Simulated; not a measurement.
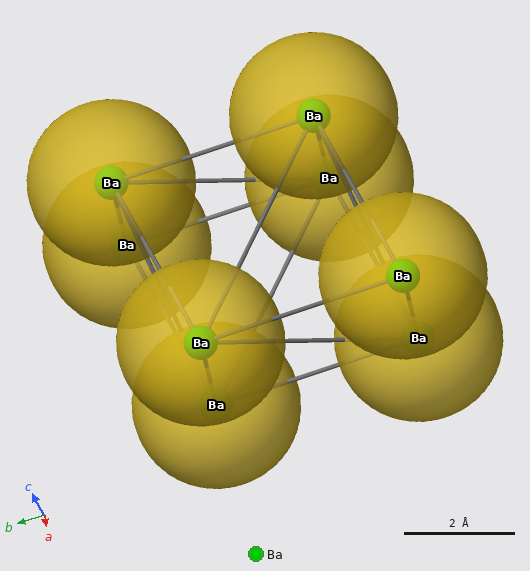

Ba. Isosurface of the valence charge density (pseudo) at 0.1 e/Å³ (yellow), seen at an oblique angle. Sticks mark near contacts.

Space group P-1; a structure from a database of computed crystals, not necessarily the ambient phase; changed on purpose from its base cell (engineering shear strain xz -0.1100, engineering shear strain yz -0.0550).

These are results of an electronic-structure code, DFT PBE, scalar-relativistic, plane waves, PAW, not measurements.

Core electrons are frozen (PAW), and the valence fields are smoothed inside the atomic spheres.

### What does this surface tell about the bonding?

At this value the density breaks into separate islands; it holds about 80 % of the electrons treated as valence (semicore included). It bridges none of the near contacts. It is pinched off along the shortest Ba–Ba (4.24 Å), Ba–Ba (4.37 Å), Ba–Ba (4.49 Å) and Ba–Ba (4.61 Å) contacts. On the grid the lowest density along these lines, outside the cores, is 0.04 e/Å³ (Ba–Ba, 4.24 Å), 0.04 e/Å³ (Ba–Ba, 4.37 Å), 0.04 e/Å³ (Ba–Ba, 4.49 Å) and 0.04 e/Å³ (Ba–Ba, 4.61 Å).

Timing: the PBE single point behind this took 36 s of wall time on one thread of AMD EPYC 7R43 (Zen 3), with a peak memory of 0.87 GiB. The command was `dft run input.yaml --threads 1 --pin off --max-ram 2048MiB --backend cpu --events-out ev --progress --plain --runs-dir out`. The host was shared, and the program was a development build.
